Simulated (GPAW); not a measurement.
# BaO2 (Cmmm): G0W0 with GPAW, start to end

Wanted: ground state, empty states, screening and self-energy for BaO2 (Cmmm).

Method: LDA and many-body steps on it, plane waves, in GPAW 26.7.0.

### 1. Set-up

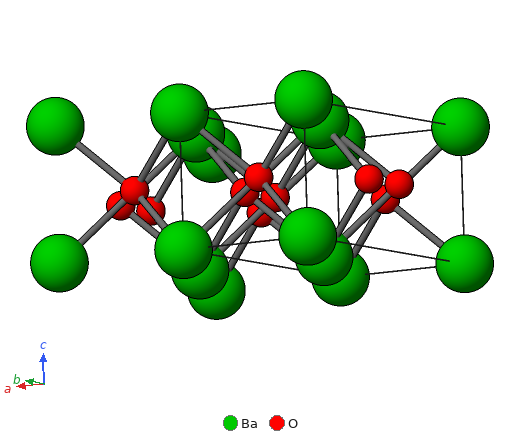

Start, viewed from a free direction; barium green, oxygen red. 2×1×1 cells are drawn. This picture shows the conventional cell, with its axes. Some periodic images of atoms are drawn too.

The cell and positions are those that the Materials Project relaxed with its own functionals (PBE, PBE+U or r2SCAN), kept fixed. Spin-orbit coupling is left out unless a step names it.

### 2. Ground state

This step: GPAW 26.7.0; DFT, LDA, plane waves, PAW.

The ground-state density comes first.

Input file run.py:

```python
import json
import numpy as np
from gpaw.mpi import world
from ase import Atoms
from gpaw import GPAW, PW, FermiDirac

atoms = Atoms(['Ba', 'O', 'O'],
    cell=[[1.9377000000, -3.9604690000, 0.0000000000],
      [1.9377000000, 3.9604690000, 0.0000000000],
      [0.0000000000, 0.0000000000, 3.6637400000]],
    scaled_positions=[[0.0000000000, 0.0000000000, 0.0000000000],
      [0.4038530000, 0.5961470000, 0.5000000000],
      [0.5961470000, 0.4038530000, 0.5000000000]],
    pbc=(True, True, True))
calc = GPAW(mode=PW(600),
    xc='LDA',
    kpts={'size': (8, 8, 6), 'gamma': True},
    occupations=FermiDirac(0.001),
    nbands=-7,
    convergence={'density': 1e-6, 'bands': -3},
    maxiter=100,
    txt='gs.txt')
atoms.calc = calc
res = {'energy': atoms.get_potential_energy()}
kpts = calc.get_ibz_k_points()
res['kpts'] = kpts
res['eigenvalues'] = [calc.get_eigenvalues(kpt=k) for k in range(len(kpts))]
res['n_electrons'] = calc.get_number_of_electrons()
calc.write('gs.gpw')

if world.rank == 0:
    with open('result.json', 'w') as f:
        json.dump(res, f, default=lambda x: x.tolist())
```

On the command line:

```
mpirun -n 4 gpaw python run.py
```

Numbers of over 12 decimals in the logs are rounded to 6 here.

The program printed:

```text
__  _  _
 | _ |_)|_||  |
 |__||  | ||/\| - 26.7.0

Input parameters:
  mode=PW(ecut=600.0),
  convergence={'density': 1e-06, 'bands': -3},
  kpts=MonkhorstPack(size=(8, 8, 6), gamma=True),
  maxiter=100,
  nbands=-7,
  occupations=Occupations(name='fermi-dirac', width=0.001, fixmagmom=False),
  xc=XC(name='LDA')
  [... matrices ...]
Diagonalizing LCAO Hamiltonian
Converting LCAO to pw mode

             O
            O

        Ba

Atoms  # Å, Bohr magnetons
|   | symbol |        x |         y |        z |    initial magnetic moments |
| 0 |     Ba | 0.000000 |  0.000000 | 0.000000 | ( 0.0000,  0.0000,  0.0000) |
| 1 |      O | 1.937700 |  0.761574 | 1.831870 | ( 0.0000,  0.0000,  0.0000) |
| 2 |      O | 1.937700 | -0.761574 | 1.831870 | ( 0.0000,  0.0000,  0.0000) |

Unit cell  # Å
| periodic |        x |         y |        z |  lengths |     angles |
|      yes | 1.937700 | -3.960469 | 0.000000 | 4.409081 |  90.000000 |
|      yes | 1.937700 |  3.960469 | 0.000000 | 4.409081 |  90.000000 |
|      yes | 0.000000 |  0.000000 | 3.663740 | 3.663740 | 127.858670 |

Number of symmetries: 8
Symmetry operations  # r_c * U_cc + t_c -> r_c
|   | kind |            matrix            |
| 0 |  E   |  1, 0, 0,  0, 1, 0,  0, 0, 1 |
| 1 |  σ   |  1, 0, 0,  0, 1, 0,  0, 0,-1 |
| 2 |  σ   |  0, 1, 0,  1, 0, 0,  0, 0, 1 |
| 3 |  C2  |  0, 1, 0,  1, 0, 0,  0, 0,-1 |
| 4 |  σ   |  0,-1, 0, -1, 0, 0,  0, 0, 1 |
| 5 |  C2  |  0,-1, 0, -1, 0, 0,  0, 0,-1 |
| 6 |  C2  | -1, 0, 0,  0,-1, 0,  0, 0, 1 |
| 7 |  i   | -1, 0, 0,  0,-1, 0,  0, 0,-1 |

BZ-sampling:
  Number of BZ points: 384
  Number of IBZ points: 84

  Monkhorst-Pack size: [8, 8, 6]
  Monkhorst-Pack shift: [0.0625, 0.0625, 0.083333]

K-points  # in reciprocal-cell coordinates
|     |                                coordinates |     weight |
|   0 | (  0.00000000,   0.00000000,   0.00000000) | 0.00260417 |
|   1 | (  0.00000000,   0.00000000,   0.16666667) | 0.00520833 |
|   2 | (  0.00000000,   0.00000000,   0.33333333) | 0.00520833 |
|   3 | (  0.00000000,   0.00000000,   0.50000000) | 0.00260417 |
|   4 | (  0.12500000,  -0.12500000,   0.00000000) | 0.00520833 |
|   5 | (  0.12500000,  -0.12500000,   0.16666667) | 0.01041667 |
|   6 | (  0.12500000,  -0.12500000,   0.33333333) | 0.01041667 |
|   7 | (  0.12500000,  -0.12500000,   0.50000000) | 0.00520833 |
|   8 | (  0.12500000,   0.00000000,   0.00000000) | 0.01041667 |
|   9 | (  0.12500000,   0.00000000,   0.16666667) | 0.02083333 |
| ... |                                            |            |
|  83 | (  0.50000000,   0.50000000,   0.50000000) | 0.00260417 |

Plane wave coefficients: 1896
Cutoff: 600.0 eV

Spin-components: 1 (collinear spins)
Bands:           18
Projectors:      16
Spin-degeneracy: 2
Datatype:        complex128

  Storage: CPU
  Wave functions: 45_747_072 bytes (11_436_768 per core)
  Projectors: 58_454_592 bytes (14_613_648 per core)
  [... matrices ...]
Parallelization:
  kpt:    4
  domain: 1
  band:   1

Density:
  Valence electrons: 22.0
  Components: 1
  Grid points: [25 25 21]
  Charge: 0.0  # |e|

Potential:
  Grid points: [25 25 21]

species:
  Ba:
    name:    Barium
    Z:       56.0
    valence: 10
    core:    46
    charge:  0.0  # [|e|]
    compensation charges:
      type: gauss
      rc: 0.37  # [Å]
      lmax: 2
    cutoffs:
      filter: 2.06  # [Å]
      core: 2.33  # [Å]
    projectors
    | kind |    occ | energy [eV] | rcut [Å] |
    |   5s |  2.000 |     -33.774 |    1.164 |
    |   6s |  2.000 |      -3.346 |    1.164 |
    |   5p |  6.000 |     -18.813 |    1.164 |
    |    p |        |       0.000 |    1.164 |
    |    d |        |       0.000 |    1.164 |
    |    d |        |      27.211 |    1.164 |

    Using partial waves for Ba as LCAO basis

  O:
    name:    Oxygen
    Z:       8.0
    valence: 6
    core:    2
    charge:  0.0  # [|e|]
    compensation charges:
      type: gauss
      rc: 0.21  # [Å]
      lmax: 2
    cutoffs:
      filter: 1.17  # [Å]
      core: 0.83  # [Å]
    projectors
    | kind |    occ | energy [eV] | rcut [Å] |
    |   2s |  2.000 |     -23.752 |    0.688 |
    |   2p |  4.000 |      -9.195 |    0.598 |
    |    s |        |       3.459 |    0.688 |
    |    p |        |      18.016 |    0.598 |
    |    d |        |       0.000 |    0.619 |

    Using partial waves for O as LCAO basis

Reference energy: -225163.589689  # eV

eigensolver:
  PPCG
  Converge bands: -3
  niter=2

density mixing:
  MSR1-Mixer
  Pratt-step length: 0.05
  Maximum mixing coefficient: 0.75
  Old densities: 10
  SVD Regularization: 0.005
  Good broyden scale: 1.0
  Trust region scale: 1.0
  Backstep threshold: 4.0
  History deletion threshold: 6.0
  Fourier metric: weight=20.0, sigma=0.015

occupation numbers:
  Fermi-Dirac:
    width: 0.0010  # eV

poisson solver:
  ecut: 4800.0  # eV

xc functional:
  name: None

Initialization done in: 1.148 s

convergence criteria:
- Maximum integral of absolute [dens]ity change: 1e-06 electrons / valence electron
- Maximum [total energy] change in last 3 cyles: 0.0005 eV / valence electron
- Maximum integral of absolute [eigenst]ate change: 4e-08 eV^2 / valence electron
maximum number of iterations: 100

SCF iterations
|iter     |     time |      energy | eigst |  dens |
|iter:   1|  |  -20.482723 | +2.00 |       |
|iter:   2|  |  -20.240825 | +0.18 | -0.98 |
|iter:   3|  |  -19.277792 | -0.88 | -1.02 |
|iter:   4|  |  -19.229977 | -2.15 | -1.54 |
|iter:   5|  |  -19.223634 | -2.36 | -1.99 |
|iter:   6|  |  -19.223529c| -4.25 | -2.73 |
|iter:   7|  |  -19.223531c| -4.58 | -3.26 |
|iter:   8|  |  -19.223530c| -5.91 | -3.95 |
|iter:   9|  |  -19.223530c| -6.41 | -4.61 |
|iter:  10|  |  -19.223530c| -6.87 | -5.52 |
|iter:  11|  |  -19.223530c| -3.93 | -6.29c|
|iter:  12|  |  -19.223530c| -4.26 | -6.75c|
|iter:  13|  |  -19.223530c| -4.93 | -7.56c|
|iter:  14|  |  -19.223530c| -5.17 | -7.90c|
|iter:  15|  |  -19.223530c| -5.69 | -8.50c|
|iter:  16|  |  -19.223530c| -6.01 | -8.86c|
|iter:  17|  |  -19.223530c| -6.71 | -9.43c|
|iter:  18|  |  -19.223530c| -7.46c| -9.81c|

Converged in 18 steps
SCF loop duration: 16.524 s (0.918 s/step)
Energy contributions relative to reference atoms: (reference = -225163.589689)
  [... matrices ...]
Energy contributions:
  Kinetic:          11.528807
  Coulomb:         -10.500846
  Zero:              0.272700
  External:          0.000000
  Xc:              -20.524192
  Entropy:          -0.000000
  Spinorbit:         0.000000
  ----------------------------
  Free energy:     -19.223530
  Extrapolated:    -19.223530

dipole moment: (-23.369974, 0.000000, -22.093593)  # |e|*Ang

Fermi level: 5.991
Eigenvalues  # (at kpt = [0.000, 0.000, 0.000])
| band index |      eig [eV] | occ [0-2] |
|          0 |       -20.932 |     2.000 |
|        ... |               |           |
|          3 |        -5.789 |     2.000 |
|          4 |        -5.613 |     2.000 |
|          5 |        -5.570 |     2.000 |
|          6 |        -0.126 |     2.000 |
|          7 |         2.365 |     2.000 |
|          8 |         2.580 |     2.000 |
|          9 |         4.626 |     2.000 |
|         10 |         5.408 |     2.000 |
|         11 |         7.746 |     0.000 |
|         12 |         9.043 |     0.000 |
|         13 |        10.175 |     0.000 |
|         14 |        11.004 |     0.000 |
|         15 |        12.465 |     0.000 |
|         16 |        13.309 |     0.000 |
|         17 |        13.900 |     0.000 |

Gap: 2.181 eV
Transition (v -> c):
  (s=0, k=83, n=10, [0.50, 0.50, 0.50]) -> (s=0, k=0, n=11, [0.00, 0.00, 0.00])
Direct/indirect transitions are different
Direct gap: 2.338 eV
Transition at: (s=0, k=0, n=10, [0.00, 0.00, 0.00])
# Writing to gs.gpw (mode='')
  [... matrices ...]
```

Elapsed: 20 s, on 4 MPI ranks of Arm Neoverse V1, shared host; peak memory 0.69 GiB; 78 s of CPU time.

This step gave:

| Quantity | Value |
| --- | --- |
| total energy | -19.22 eV |
| gap | 2.181 eV |
| k of the valence top | 0.5, 0.5, 0.5 |
| k of the conduction bottom | 0, 0, 0 |
| least direct gap | 2.338 eV |

The gap is indirect, with the least direct gap 0.16 eV higher.

### 3. Empty states on the mesh, 4×4×4 mesh, 101 bands

The sums over transitions need many empty states on a uniform mesh; this step solves for them.

Input file run.py:

```python
import json
import numpy as np
from gpaw.mpi import world
from gpaw import GPAW

calc = GPAW('gs.gpw').fixed_density(kpts={'size': (4, 4, 4), 'gamma': True},
    nbands=117,
    convergence={'bands': 101},
    txt='nscf.txt')
calc.write('full.gpw', mode='all')
res = {}
kpts = calc.get_ibz_k_points()
res['kpts'] = kpts
res['eigenvalues'] = [calc.get_eigenvalues(kpt=k) for k in range(len(kpts))]
res['n_electrons'] = calc.get_number_of_electrons()

if world.rank == 0:
    with open('result.json', 'w') as f:
        json.dump(res, f, default=lambda x: x.tolist())
```

On the command line:

```
mpirun -n 4 gpaw python run.py
```

The program printed:

```text
Diagonalizing LCAO Hamiltonian
Converting LCAO to pw mode
convergence criteria:
- Maximum integral of absolute [eigenst]ate change: 4e-08 eV^2 / valence electron
maximum number of iterations: 100

SCF iterations
|iter     |     time |      energy | eigst |  dens |
|iter:   1|  |             | +4.27 |       |
|iter:   2|  |             | +3.10 |       |
|iter:   3|  |             | +1.98 |       |
[...]
|iter:  13|  |             | -6.73 |       |
|iter:  14|  |             | -7.36 |       |
|iter:  15|  |             | -7.72c|       |
SCF steps: 15
  __  _  _
 | _ |_)|_||  |
 |__||  | ||/\| - 26.7.0

Input parameters:
  mode=PW(ecut=600.0),
  convergence={'bands': 101},
  gpts=array([25, 25, 21]),
  kpts=MonkhorstPack(size=(4, 4, 4), gamma=True),
  maxiter=100,
  nbands=117,
  occupations=Occupations(name='fermi-dirac', width=0.001, fixmagmom=False),
  parallel={},
  xc=XC(name='LDA')
# Writing to full.gpw (mode='all')
  [... matrices ...]

timing:  # [seconds]
  Total: 0.054  # ━━━━━━━━━━━━━━━━━━━━━━━━━━━━━━━━━━━━━━━━━━━━━━━━━━━━━━━━━━━
```

The job ended after 40 s (4 MPI ranks; peak memory 0.79 GiB; 2.7 min of CPU time).

This step gave:

| Property | Result |
| --- | --- |
| gap | 2.181 eV |
| k of the valence top | 0.5, 0.5, 0.5 |
| k of the conduction bottom | 0, 0, 0 |
| least direct gap | 2.338 eV |
| k points computed | 21 |
| lowest point of the top converged band, above the valence top | 70.2016 eV |

On this mesh the gap is 2.181 eV.

### 4. Screening and self-energy, 4×4×4 mesh, 91 bands, screening to 80 eV

G0W0 replaces the xc potential by the self-energy, built once from these orbitals. Only a window of levels is corrected, while the sums run over the empty bands that the input names.

This step: G0W0 on LDA, plane waves, PAW.

Input file run.py:

```python
import json
import numpy as np
from gpaw.mpi import world
from gpaw.response.g0w0 import G0W0

gw = G0W0('full.gpw',
    filename='gw',
    kpts=[0, 20],
    bands=(9, 13),
    ecut=80,
    nbands=91,
    integrate_gamma='WS',
    ppa=True)
gw.calculate()
res = {mode: {k: v for k, v in r.items() if k != 'sigma_eskwn'}
       for mode, r in gw.all_results.items()}

if world.rank == 0:
    with open('result.json', 'w') as f:
        json.dump(res, f, default=lambda x: x.tolist())
```

On the command line:

```
mpirun -n 4 gpaw python run.py
```

The program printed:

```text
Using integrator: PointIntegrator
FrequencyGridDescriptor(from 0.000+0.000j to 0.000+27.211j eV, 2 points)
Nonperiodic BCs:  [False False False]
Using integrator: PointIntegrator
FrequencyGridDescriptor(from 0.000+0.000j to 0.000+27.211j eV, 2 points)
Nonperiodic BCs:  [False False False]
  ___  _ _ _
 |   || | | |
 | | || | | |
 |__ ||_____|
 |___|

BZ k-points: Symmetries present (total): 8

  [... matrices ...]
64 k-points: 4 x 4 x 4 Monkhorst-Pack grid + [1/8,1/8,1/8]
21 k-points in the irreducible part of the Brillouin zone
       k-points in crystal coordinates                weights
   0:     0.00000000    0.00000000    0.00000000          1/64
   1:     0.00000000    0.00000000    0.25000000          2/64
   2:     0.00000000    0.00000000    0.50000000          1/64
   3:     0.25000000   -0.25000000    0.00000000          2/64
   4:     0.25000000   -0.25000000    0.25000000          4/64
   5:     0.25000000   -0.25000000    0.50000000          2/64
   6:     0.25000000    0.00000000    0.00000000          4/64
   7:     0.25000000    0.00000000    0.25000000          8/64
   8:     0.25000000    0.00000000    0.50000000          4/64
   9:     0.25000000    0.25000000    0.00000000          2/64
          ...
  20:     0.50000000    0.50000000    0.50000000          1/64

Distributing spins, k-points and bands (1 x 2 x 4) over 4 processes
Number of blocks: 1

Quasi particle states:
k-points (IBZ indices): [0, 20]
Band range: (9, 13)
  [... matrices ...]
Computational parameters:
Plane wave cut-off: 80 eV
Number of bands: 91
Coulomb cutoff: None
Broadening: 0.1 eV

fxc modes: GW
Kernel: RPA
Using Godby-Needs plasmon-pole approximation:
  Fitting energy: i*E0, E0 = 1.000 Hartree
Summing all q:

Calculating screened Coulomb potential
No Coulomb truncation
FrequencyGridDescriptor(from 0.000+0.000j to 0.000+27.211j eV, 2 points)
Removing empty qpoint cache files...

Calculating chi0 body with:
    Ground state adapter containing:
    Number of spins: 1
    Number of kpoints: 64
    Number of irreducible kpoints: 21
    Number of completely occupied states: 11
    Number of partially occupied states: 11
    Occupied states memory: 2.202988 M / cpu

    Linear response parametrization:
    q_c: [0.0, 0.0, 0.0]
    Number of frequency points: 2
    Planewave cutoff: 80.0
    Number of bands: 91
    Number of planewaves: 87
    Broadening (eta): 1e-06
    comm.size: 4
    kncomm.size: 4
    blockcomm.size: 1

    Memory estimate of potentially large arrays:
        chi0_wGG: 0.230988 M / cpu
Integrating chi0 body.

Symmetries of q_c:
    Direct symmetries (Uq -> q): 8
    Indirect symmetries (TUq -> q): 0
In total 8 allowed symmetries.

  [... matrices ...]
21 groups of equivalent kpoints. 67.1875% reduction.

Integral kind: response function
Integrating chi0 head and wings.

Symmetries of q_c:
    Direct symmetries (Uq -> q): 8
    Indirect symmetries (TUq -> q): 0
In total 8 allowed symmetries.

  [... matrices ...]
21 groups of equivalent kpoints. 67.1875% reduction.

Integral kind: response function wings

Calculating chi0 body with:
    Ground state adapter containing:
    Number of spins: 1
    Number of kpoints: 64
    Number of irreducible kpoints: 21
    Number of completely occupied states: 11
    Number of partially occupied states: 11
    Occupied states memory: 2.202988 M / cpu

[... the further q-points ...]

Results:
f:      Occupation numbers
eps:     KS-eigenvalues [eV]
vxc:     KS vxc [eV]
exx:     Exact exchange [eV]
sigma:   Self-energies [eV]
dsigma:  Self-energy derivatives
Z:       Renormalization factors
qp:      QP-energies [eV]

k-point 0 (0): (0.000, 0.000, 0.000)                GW
band       f     eps     vxc     exx   sigma  dsigma       Z      qp
                                                                   GW
   9   1.000   4.626 -18.912 -24.420   4.577  -0.296   0.772   3.907
  10   1.000   5.408 -20.695 -26.125   4.715  -0.297   0.771   4.856
  11   0.000   7.746 -10.736  -5.604  -3.638  -0.168   0.856   9.025
  12   0.000   9.043 -11.786  -6.547  -3.697  -0.183   0.846  10.346

k-point 1 (20): (0.500, 0.500, 0.500)                GW
band       f     eps     vxc     exx   sigma  dsigma       Z      qp
                                                                   GW
   9   1.000   4.989 -19.695 -25.019   4.479  -0.289   0.776   4.334
  10   1.000   5.565 -20.994 -26.430   4.764  -0.297   0.771   5.046
  11   0.000   8.053 -15.455  -9.805  -3.674  -0.221   0.819   9.671
  12   0.000  11.078 -17.673 -10.655  -4.308  -0.252   0.799  13.243
```

The job ended after 56 s (4 MPI ranks; peak memory 1.2 GiB).

Numbers from this step:

- G0W0 gap on the points computed: 3.979 eV
- least direct G0W0 gap on the computed points: 4.169 eV
- Z at the valence top: 0.7711
- Z at the conduction bottom: 0.8562
- starting gap on the mesh: 2.181 eV
- k of the valence top: 0.5, 0.5, 0.5
- k of the conduction bottom: 0, 0, 0

The gap on the mesh goes from 2.18 eV to 3.98 eV, a correction of +1.80 eV.

Limits: finite bands, cutoff and mesh; no spin-orbit coupling; coarse k mesh. v1 is the top filled band, c1 the lowest empty one. Levels before and after the correction, in eV, zero at the valence-band top of each column:

```
           conduction bottom  valence top
Kohn-Sham               2.18         0.00
     G0W0               3.98         0.00
```

```csv
,level,energy (eV)
Kohn-Sham,Γ v2,-0.939
Kohn-Sham,Γ v1,-0.157
Kohn-Sham,Γ c1,2.181
Kohn-Sham,Γ c2,3.479
Kohn-Sham,(0.5 0.5 0.5) v2,-0.575
Kohn-Sham,(0.5 0.5 0.5) v1,0.000
Kohn-Sham,(0.5 0.5 0.5) c1,2.489
Kohn-Sham,(0.5 0.5 0.5) c2,5.513
G0W0,Γ v2,-1.139
G0W0,Γ v1,-0.190
G0W0,Γ c1,3.979
G0W0,Γ c2,5.300
G0W0,(0.5 0.5 0.5) v2,-0.712
G0W0,(0.5 0.5 0.5) v1,0.000
G0W0,(0.5 0.5 0.5) c1,4.625
G0W0,(0.5 0.5 0.5) c2,8.197
```

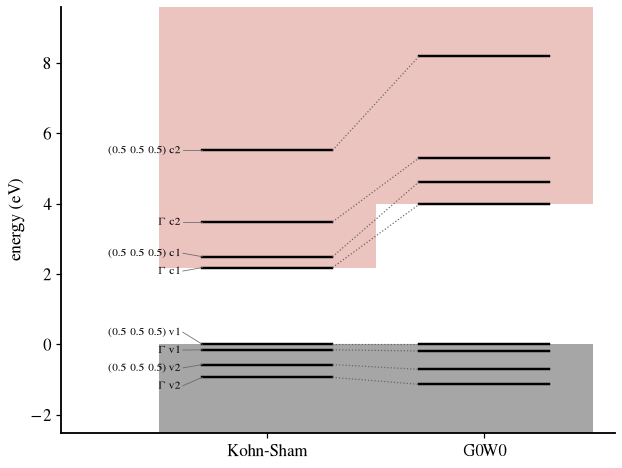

Levels before and after the correction. Shaded: valence and conduction bands.

### 5. Where the time went

Times are wall times on 4 MPI ranks of Arm Neoverse V1, shared host, good to a factor of about two.

```
                     step  time  share  memory (GiB)
             ground state  20 s   17 %          0.69
 empty states on the mesh  40 s   35 %          0.79
screening and self-energy  56 s   49 %           1.2
```

### 6. What came out

```
LDA gap              : 2.18 eV, indirect
G0W0 gap on the mesh : 3.98 eV
GW settings          : 4×4×4 mesh, 91 bands, screening to 80 eV, Godby-Needs plasmon pole
known limits         : not at the basis limit; no spin-orbit coupling; coarse k mesh
```

In words: G0W0 moves the gap on the mesh from 2.18 eV to 3.98 eV (+1.80 eV), with Z of 0.77 and 0.86 at the edges. Only 2 of the mesh's irreducible points were corrected, so a valley elsewhere could overtake. Bands and cutoff are finite, so the gap is not at the basis limit. The miss can reach some tenths of an eV and take either sign; the mesh is an error of its own. These stock PAW sets were not made for GW. In the G0W0 run levels were corrected at 2 k points alone, so a gap called «on the mesh» is the least over those, and an edge elsewhere would be missed. The 4×4×4 mesh is coarse for this cell, which bears on the long-range parts of exchange and screening. The many-body steps are scalar-relativistic: spin-orbit coupling is not in them.

[Paths, hosts, dates, memory and timing lines, banners, echoed tables and standing remarks are left out of the program output.]

[Logs are printed without paths, hosts, clocks, repeated set-up lines and the standing remarks that a program may print on its own settings, such as how far it seeks lower states.]

[Runs of the session that timed out or met a known fault of the program may be left out.]

[Hosts, paths, dates, database ids (printed as entryN), source tags and the programs' standing remarks are cut or masked in the printed files.]
